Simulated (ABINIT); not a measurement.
# Structure of CaPb₃

CaPb₃ (space group Pm3̄m, No. 221), with a = 4.871 Å. The picture shows the structure after relaxing cell and atoms with PBEsol in ABINIT.

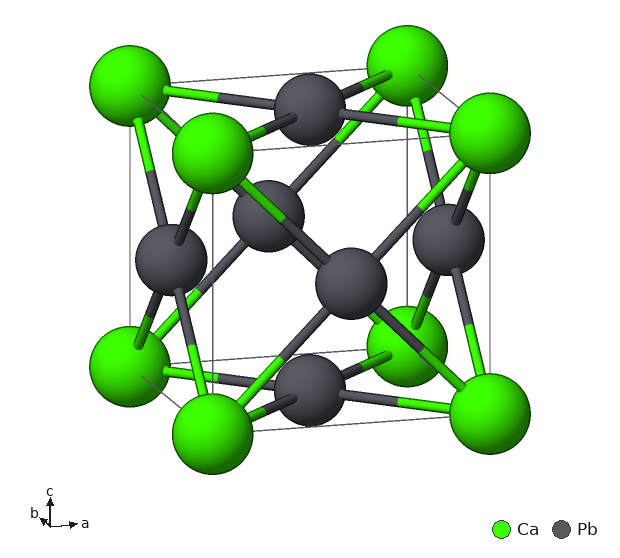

Thin lines mark the conventional cell.

Each Ca has twelve Pb neighbours, 3.44 Å away, at the corners of a regular cuboctahedron. Around each Pb lie four Ca, in a flat square, 3.44 Å away.

With 1 formula unit in a cell of 115.6 Å³ the density is 9.51 g/cm³.

Measured cost: 7.3 min on 4 MPI ranks of Arm Neoverse V1, shared host (ABINIT, relax cell and atoms, PBEsol, CaPb3, 4 atoms, k-mesh 6×6×6, cutoff 544.2 eV).
